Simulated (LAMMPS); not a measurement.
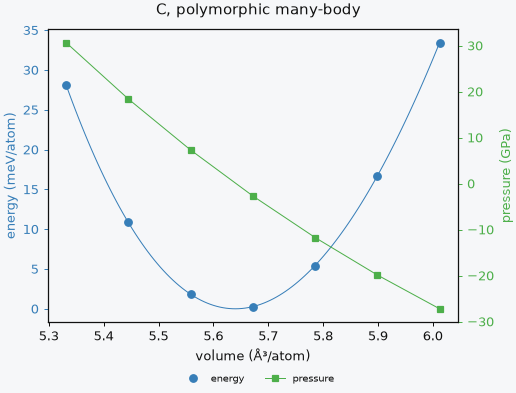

The plot gives the computed energy and pressure against volume for C, space group P6_3/mmc (No. 194).

Cell as given: a = 2.522 Å, b = 2.522 Å, c = 12.356 Å, α = 90.00°, β = 90.00°, γ = 120.00°; 12 atoms.

Method: interatomic potential or force field; energies at scaled volumes of the given cell, shape and fractions fixed unless a setting frees them, counted from the fit's minimum, third-order Birch-Murnaghan fit (LAMMPS 22 Jul 2025 update 4).

```csv
setting,value
method,polymorphic many-body
potentials,FeCH_BOP_I.poly
```

Give the fitted equation-of-state parameters.

Answer. A third-order Birch–Murnaghan fit gives V0 = 5.64 Å³/atom, B0 = 486 GPa and B′ = 4.1.

What does the pressure do across the range?

Answer. It falls from 30.64 GPa at volume 5.3317 Å³/atom to −27.22 GPa at 6.0124 Å³/atom, and changes sign near 5.64 Å³/atom.

Note: shape and atomic fractions are frozen while scaling, which makes layered, chain and framework solids too stiff.

Timing: the LAMMPS run behind this took 0.18 s of wall time on one thread of Arm Neoverse N1. The command was `lmp -in in.lammps -log none -nocite`. The host was shared with other jobs, which can slow a run.
